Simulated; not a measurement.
A series of runs on Si3N4 (P6_3/m).

```
Si N
1.0
     7.60440    0.00000    0.00000
    -3.80220    6.58560    0.00000
     0.00000    0.00000    2.90630
Si N
6 8
Direct
  0.76848 0.17456 0.25000
  0.59392 0.76848 0.75000
  0.82544 0.59392 0.25000
  0.23152 0.82544 0.75000
  0.40608 0.23152 0.25000
  0.17456 0.40608 0.75000
  0.03050 0.33024 0.25000
  0.70026 0.03050 0.75000
  0.66976 0.70026 0.25000
  0.96950 0.66976 0.75000
  0.29974 0.96950 0.25000
  0.33024 0.29974 0.75000
  0.66667 0.33333 0.25000
  0.33333 0.66667 0.75000
```

The cell and positions come from the Crystallography Open Database and are kept as given unless a step says otherwise.

Gaps on one mesh (3×3×4 mesh, 607 empty bands, screening to 150 eV, PAW set soft_1 files) as the start is changed. Program: an electronic-structure code.

```csv
run,exact-exchange fraction,start gap (eV),G0W0 gap (eV)
PBE,0,4.394,6.129
PBE with 15 % exact exchange,0.15,5.717,6.651
PBE with 30 % exact exchange,0.3,7.065,7.121
PBE with 40 % exact exchange,0.4,7.976,7.410
PBE with 90 % exact exchange,0.9,12.641,8.626
```

Q: Fit the last column against the exact-exchange fraction by a straight line and predict the withheld run, PBE with 10 % exact exchange (exact-exchange fraction = 0.1). How good is the prediction?

Least squares: the means are x = 0.35 and y = 7.187 eV; Σ(x − x̄)(y − ȳ) = 1.284 and Σ(x − x̄)² = 0.47, so the slope is 2.731.

G0W0: 6.231 +2.7313 x eV, with an r.m.s. residual of 0.073 eV. It predicts 6.504 eV; the run gave 6.483 eV, a miss of −0.021 eV, 1 % of the range of the series. The miss is well under the scatter of the fit, which is partly luck.

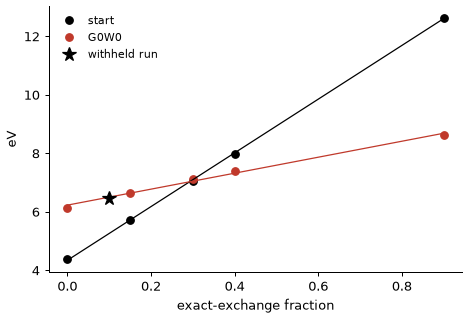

The fit and the withheld run.

The start's gap rises by 9.18 eV per unit and the G0W0 gap by 2.73 eV, 30 % of it: G0W0 removes part of the dependence on its start, not all.

Limits: not at the basis limit; coarse k mesh.

Wall times in the study that this comes from, which may hold more runs than are used here (G0W0, Si3N4, 14 atoms, k-mesh 3×3×4, cutoff 420 eV, 607 empty bands, screening cutoff 150 eV, contour deformation), all on 1 × NVIDIA H100 80GB HBM3 (shared by up to 6 runs) with 2 threads of AMD EPYC 7R13 (Zen 3), shared host:

| level | runs | wall time |
| --- | --- | --- |
| PBE | 1 | 19 s |
| PBE-type hybrid | 5 | 71 to 87 s each |

[Paths, hosts, dates, memory and timing lines, banners, echoed tables and standing remarks are left out of the program output.]

[Logs are printed without paths, hosts, clocks, repeated set-up lines and the standing remarks that a program may print on its own settings, such as how far it seeks lower states.]

[Runs of the session that timed out or met a known fault of the program may be left out.]

[Cells called generated may have been cut or substituted from an entry of the Crystallography Open Database or the Materials Project.]

[Hosts, paths, dates, database ids (printed as entryN), source tags and the programs' standing remarks are cut or masked in the printed files.]
